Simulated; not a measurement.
# A wrong correction and its price: Ba_i in BaH₂

A Ba interstitial, placed in a void with 5 neighbours (Ba_i) in BaH₂ (Pnma), in a supercell of 96 atoms. The total energies were computed with PBEsol. The same total energies are turned into formation energies twice: with the image charges screened by the host's static dielectric constant, and with the electronic dielectric constant.

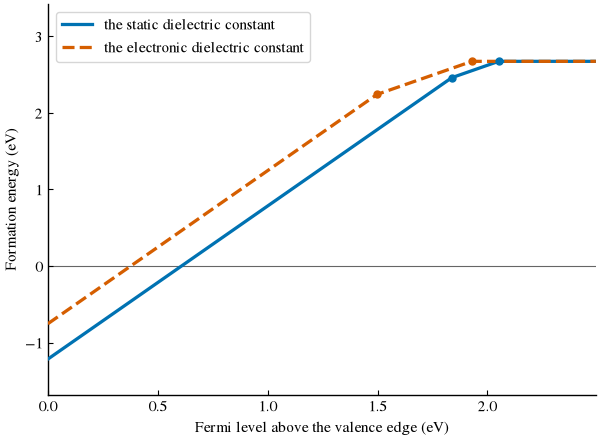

```
charge state  static dielectric constant (eV)  the electronic dielectric constant (eV)  difference (eV)
          +2                            −1.22                                    −0.75             0.46
          +1                             0.62                                     0.74             0.12
           0                             2.67                                     2.67             0.00
```

The ions were relaxed, so their share of the screening is missing; the state +2 shifts up by 0.46 eV, while the neutral one stays. ε(+2/+1) moves from 1.84 to 1.50 eV above the valence edge. Energies are for the Fermi level at the valence edge, with pure elements as references.

Wall times in the study that this comes from, which may hold more runs than are used here, all on 4 threads of Arm Neoverse V1, shared host:

| run | level | formula | atoms | charge | k-mesh | cutoff | runs | wall time |
| --- | --- | --- | --- | --- | --- | --- | --- | --- |
| relaxation of atoms | PBEsol, spin-polarised | Ba33H64 | 97 | -1 to +1 | 1×1×1 | 420 eV | 3 | 11 to 17 min each |
| relaxation of atoms | PBEsol | Ba33H64 | 97 | 0 to +2 | 1×1×1 | 420 eV | 2 | 6.6 to 7 min each |
| relaxation of atoms | PBEsol | BaH2 | 24 | 0 | 2×1×2 | 420 eV | 1 | 8.9 s |
| SCF and bands | PBEsol | BaH2 | 12 | 0 | 4×7×4 | 420 eV | 2 | 58 to 60 s each |
| SCF and fields at the nuclei, from a saved state | PBEsol, spin-polarised | Ba33H64 | 97 | -1 to +1 | 2×2×2 | 420 eV | 3 | 6.6 to 9.3 min each |
| SCF, from a saved state | PBEsol | Ba33H64 | 97 | 0 to +2 | 2×2×2 | 420 eV | 5 | 2.7 to 3.3 min each |
| SCF | PBEsol | BaH2 | 24 | 0 | 4×2×4 | 420 eV | 1 | 16 s |
| place-levels (post-processing) | PBEsol | Ba33H64 | 97 | 0 | – | – | 1 | 0.68 s |
| place-levels (post-processing) (altered settings) | PBEsol | Ba33H64 | 97 | 0 | – | – | 1 | 0.67 s |

Each time is that of one step. Some steps read the files of earlier runs, which need not all be listed here.
